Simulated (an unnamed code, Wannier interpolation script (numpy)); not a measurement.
# Strain and the Hall conductivities of AlRh, part 2 of 2

How sensitive is the Hall response of AlRh to the lattice?

unnamed code; PBE, plane waves, spinors with spin–orbit coupling; Wannier interpolation.

So far, spin Hall conductivity: step 4 (sums over the zone) 26; step 7 (interpolation on dense meshes) 13.

## (8) The state with spin–orbit coupling, the unnamed code

Level of this step: PBE plane-wave DFT on spinors with spin-orbit coupling, PAW potentials (unnamed code).

The cell is changed (volume strain +0.030, counted from the unstrained cell), and the chain is run anew.

The cell differs from the one that the last finished run ended in (a 2.947 → 3.007 Å, b 2.947 → 3.007 Å, c 2.947 → 3.007 Å).

input.yaml reads:

```yaml
crystal:
  lattice:
    - [3.00680283, 0.0, 0.0]
    - [0.0, 3.00680283, 0.0]
    - [0.0, 0.0, 3.00680283]
  atoms:
    - { symbol: Al, position: [0.0, 0.0, 0.0] }
    - { symbol: Rh, position: [0.5, 0.5, 0.5] }
kpoints:
  mp_grid: { grid: [7, 7, 7] }
  band_path:
    path:
      - [0.0, 0.0, 0.0]
      - [0.0, 0.5, 0.0]
      - [0.5, 0.5, 0.0]
      - [0.0, 0.0, 0.0]
      - [0.5, 0.5, 0.5]
      - [0.0, 0.5, 0.0]
    npoints: 15
scf:
  occupations: { method: fermi_dirac, width: 0.05 }
  n_extra_bands: 16
  max_iter: 120
hamiltonian:
  xc: pbe
magnetization:
  noncollinear: true
  spin_orbit: true
output:
  write_bands: true
  eigenvalues: true
checkpoint:
  write: ck
```

On the command line:

```sh
> dft run input.yaml --threads 4 --pin off --max-ram 9216MiB --backend cpu --events-out ev --progress --plain --runs-dir out
```

Numbers of over 12 decimals in the logs are rounded to 6 here.

The log of the run:

```text
[...]
Crystal: 2 atoms, lattice volume = 27.184 Å³
Basis set: ecut = 420 eV, 515 PW (Γ)
Bands: 36, of which v1, the nominal top of the filled ones, is band 20 counted from 1 (19 counted from 0)
Symmetry: 48 space group operations + 48 with time reversal
[...]
k-points: 20 of 343
Projection manifold: j_resolved (fully-relativistic pseudo-atomic orbitals)
[...]
k-point 0: bands = [... 16 lower, 14.7576, 14.7576, 15.0085, 15.0085, 21.2660, 21.2660, 21.5554, 21.5554, ... 12 higher]
  k-point 1: bands = [... 16 lower, 14.5452, 14.5452, 14.9172, 14.9172, 19.7534, 19.7534, 22.0136, 22.0136, ... 12 higher]
  k-point 2: bands = [... 16 lower, 13.9400, 13.9400, 14.9738, 14.9738, 17.6379, 17.6379, 23.5797, 23.5797, ... 12 higher]
  k-point 19: bands = [... 16 lower, 15.5963, 15.5963, 17.6500, 17.6500, 18.6760, 18.6760, 19.5105, 19.5105, ... 12 higher]
[key lines of the parts left out:]
SCF converged after 7 iterations
Magnetization: |M| = 0.0000 μB,  M = (+0.0000, +0.0000, +0.0000) μB
Free energy (F): -6944.346714 eV
Fermi energy:    16.454807 eV
```

The job ended after 2 s (4 threads of Intel Xeon Platinum 8375C at 2.90GHz (Ice Lake), shared host; peak memory 0.44 GiB).

This step gave:

* Fermi energy: 16.45 eV

The run, held to time reversal, converged; its Fermi energy lies at 16.45 eV on this program's zero.

## (9) Overlaps and projections

The Wannier step is made anew for this run.

Trial orbitals: Al 3s, Al 3p, Rh 5s, Rh 5p and Rh 4d (26 spinor functions). The windows are counted from the Fermi energy of the run before: outer to 43.7 eV above it, frozen to 3.0 eV.

input.yaml, the sections that differ from step 8:

```yaml
kpoints:
  mp_grid: { grid: [7, 7, 7] }
checkpoint:
  read: ck
output:
  wannier:
    kmesh: [5, 5, 5]
    projections:
      - { species: Al, l: s, shell: 3 }
      - { species: Al, l: p, shell: 3 }
      - { species: Rh, l: s, shell: 5 }
      - { species: Rh, l: p, shell: 5 }
      - { species: Rh, l: d, shell: 4 }
    seedname: w
    disentanglement: { window: [5.73, 60.14], frozen_window: [5.73, 19.45] }
# crystal, scf, hamiltonian, magnetization: as in step 8
```

The log of the run:

```text
[...]
Crystal: 2 atoms, lattice volume = 27.184 Å³
Basis set: ecut = 420 eV, 515 PW (Γ)
Bands: 36, of which v1, the nominal top of the filled ones, is band 20 counted from 1 (19 counted from 0)
Symmetry: 48 space group operations + 48 with time reversal
[...]
k-points: 20 of 343
Projection manifold: j_resolved (fully-relativistic pseudo-atomic orbitals)
[...]
k-point 0: bands = [... 16 lower, 14.7576, 14.7576, 15.0085, 15.0085, 21.2660, 21.2660, 21.5554, 21.5554, ... 12 higher]
  k-point 1: bands = [... 16 lower, 14.5452, 14.5452, 14.9172, 14.9172, 19.7534, 19.7534, 22.0136, 22.0136, ... 12 higher]
  k-point 2: bands = [... 16 lower, 13.9401, 13.9401, 14.9738, 14.9738, 17.6379, 17.6379, 23.5797, 23.5797, ... 12 higher]
  k-point 19: bands = [... 16 lower, 15.5963, 15.5963, 17.6500, 17.6500, 18.6760, 18.6760, 19.5105, 19.5105, ... 12 higher]
[key lines of the parts left out:]
SCF converged after 3 iterations
Magnetization: |M| = 0.0000 μB,  M = (+0.0000, +0.0000, +0.0000) μB
Free energy (F): -6944.346714 eV
Fermi energy:    16.454822 eV
```

Run time: 6.3 s. Hardware: 4 threads; peak memory 0.69 GiB.

The run warns that some states missed the solver's threshold; the test on the path below shows whether that reached the model.

The run wrote the overlaps, projections and energies for the next step.

## (10) Interpolation on dense meshes

The script again builds its own model from the overlaps and sums it.

berry.in reads:

```
seed = w
model = projections
fermi_energy = 16.45481
temperature = 300
threads = 4
electrons = 12
meshes = 35 35 35  70 70 70  105 105 105
reduce_mesh = true
outer_window = 5.73 59.26
frozen_window = 5.73 19.45
subspace_iterations = 15
spread_steps = 150
start = atomic
broadening = 0.1
bands_file = bands.tsv
path = 0 0 0  0 0.5 0  0.5 0.5 0  0 0 0  0.5 0.5 0.5  0 0.5 0
check_window = 1.5
```

On the command line:

```sh
> python berry.py berry.in
```

The log of the run:

```text
Wannier interpolation of Berry-phase quantities

 bands 76, functions 26, k-points 125 (5 5 5), neighbours 6
 states in the outer window: 56 to 66; frozen: 12 to 14
 subspace: Omega_I = 19.9898 A^2 after 15 iterations; least singular value of the projections 6.36e-02; spread descent 49 steps; share on the trial orbitals 0.9830
 total spread 33.0451 A^2
   n      centre (A)                     spread (A^2)
   1    0.0000    0.0000    0.0000     1.2722
   2    0.0000    0.0000    0.0000     1.2722
   3    0.0000    0.0000    0.0000     1.3313
   4    0.0000    0.0000    0.0000     1.3313
   5    0.0000    0.0000    0.0000     1.3314
   6    0.0000    0.0000    0.0000     1.3314
[...]
sums are averaged over 96 operations of the point group (48 with time reversal)
 Fermi level of the model for 12 electrons at 300 K: 16.5294 eV (+75 meV from the typed one)

 bands on the path within 1.5 eV of the Fermi level: miss against the run's own, r.m.s. 39.8 meV, largest 158 meV (282 levels)
 model ready after 10 s

 anomalous Hall conductivity at the Fermi level (S/cm)
   mesh            T = 0: yz          zx          xy    |  T: yz          zx          xy       seconds   points summed
   35   35   35          0.0         0.0         0.0  |         0.0         0.0         0.0      13.5     42875
   70   70   70          0.0         0.0         0.0  |         0.0         0.0         0.0       5.0     15000
  105  105  105          0.0         0.0         0.0  |         0.0         0.0         0.0      11.3     35750
 mesh 35 35 35: spin Hall z:xy x:yz y:zx      38.8      38.8      38.8; orbital    1201.5    1201.5    1201.5; Nernst   0.000   0.000   0.000
 mesh 70 70 70: spin Hall z:xy x:yz y:zx      36.3      36.3      36.3; orbital    1211.2    1211.2    1211.2; Nernst   0.000   0.000   0.000
 mesh 105 105 105: spin Hall z:xy x:yz y:zx      36.2      36.2      36.2; orbital    1212.0    1212.0    1212.0; Nernst   0.000   0.000   0.000
 largest part removed by the averaging on the shifted mesh 35 35 35 (noise of model and mesh): ahc 0, shc 4, ohc 32

 at the Fermi level, T = 300 K: states below 12.000, density of states 0.517 /eV a cell
[...]
plasma energies xx yy zz (eV):    4.963    4.963    4.963
[...]
spin Hall conductivity ((hbar/e) S/cm); rows current, columns field
   x         0.0        0.0        0.0
             0.0        0.0       36.2
             0.0      -36.2        0.0
   y         0.0        0.0      -36.2
             0.0        0.0        0.0
            36.2        0.0        0.0
   z         0.0       36.2        0.0
           -36.2        0.0        0.0
             0.0        0.0        0.0
 orbital (atom-centred) Hall conductivity ((hbar/e) S/cm); rows current, columns field
   x         0.0        0.0        0.0
             0.0        0.0     1212.0
             0.0    -1212.0        0.0
   y         0.0        0.0    -1212.0
             0.0        0.0        0.0
          1212.0        0.0        0.0
   z         0.0     1212.0        0.0
         -1212.0        0.0        0.0
             0.0        0.0        0.0
[...]
done after 40 s
```

It took 40 s on 4 threads; peak memory 0.38 GiB; 2.3 min of CPU time.

Counting electrons on the dense mesh moves the Fermi energy by +75 meV from the typed one; the mesh and smearing of the self-consistent run and the miss of the model all enter. All sums of the script use the moved value.

The model follows the run's bands within 1.5 eV of the Fermi energy to 40 meV r.m.s. and 158 meV at worst, inside the 50 and 400 meV that were set as limits.

On the meshes from coarse to fine the spin Hall component z:xy at 300 K reads 39, 36 and 36 (hbar/e) S/cm. The last step changes it by under 1 %, so at the Fermi energy the sum has settled for this model.

## (11) Trends

```
                 run  spin Hall conductivity ((hbar/e) S/cm)  miss along the path near the Fermi energy, r.m.s. (eV)  core-minutes
          unstrained                                      26                                                  0.0428           3.2
volume strain -0.030                                      13                                                  0.0463           3.2
volume strain +0.030                                      36                                                  0.0398           3.2
```

The runs together, line z:xy. Spin Hall conductivity, z:xy against shift of the Fermi energy, zero at the neutral filling; values in (hbar/e) S/cm:

```
shift of the Fermi energy (eV)  unstrained  volume strain -0.030  volume strain +0.030
                          -1.4        36.7                  28.0                  48.0
                          -1.2        32.6                  25.9                  41.5
                          -1.0        37.3                    32                  44.1
                          -0.8        58.1                  54.7                  63.6
                          -0.6         129                   124                   131
                          -0.4         106                    93                   120
                          -0.2        57.5                    45                  68.4
                           0.0        26.0                  13.2                  36.2
                           0.2           5                 -10.2                  16.3
                           0.4        -5.8                 -25.1                   6.5
                           0.6       -9.50                 -34.7                  6.10
                           0.8        12.6                 -20.8                  33.6
                           1.0        53.2                  27.3                  67.8
                           1.2        72.4                  57.3                  80.8
                           1.4          77                  67.3                  83.1
```

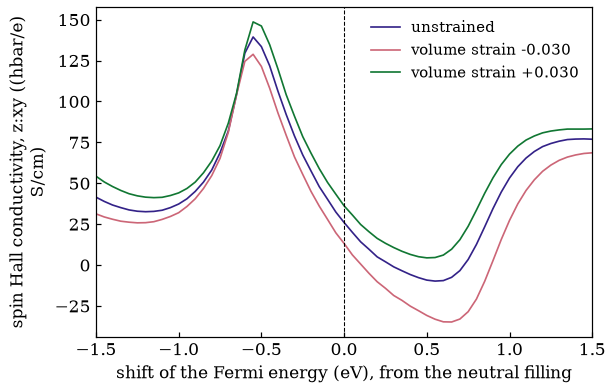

Spin Hall conductivity, z:xy against shift of the Fermi energy.

The three components z:xy, x:yz and y:zx, in (ħ/e) S/cm:

```csv
run,z:xy,x:yz,y:zx
unstrained,26,26,26
volume strain -0.030,13,13,13
volume strain +0.030,36,36,36
```

## (12) Outcome

| Quantity | Value |
| --- | --- |
| spin Hall conductivity z:xy, unstrained | 26 (hbar/e) S/cm |
| spin Hall conductivity z:xy, volume strain -0.030 | 13 (hbar/e) S/cm |
| spin Hall conductivity z:xy, volume strain +0.030 | 36 (hbar/e) S/cm |

**Reading.** The three components, equal by symmetry, span 13 to 36 (ħ/e) S/cm over the 3 runs whose values stand. Atoms moved with the cell and were not relaxed. The key l_leaves_out is set in some of the runs alone, so the orbital Hall values in their logs rest on different operators. Only the intrinsic part is computed; wherever there are carriers, scattering adds side-jump and skew parts of either sign. The cell comes from a database of computed structures and need not be a phase that has been made.

[Logs and program files are shortened in this print: banners, set-up blocks, solver, clock and traceback lines can be left out without a mark of their own.]

[Logs are printed without paths, hosts, clocks, repeated set-up lines and the standing remarks that a program may print on its own settings, such as how far it seeks lower states.]

[Hosts, paths, dates, database ids (printed as entryN), source tags and the programs' standing remarks are cut or masked in the printed files.]

[Where a cell is said to come from a database of computed structures, the database is the Materials Project.]

[Lattice constants of own cells that a recipe calls measured were typed without a cited source.]
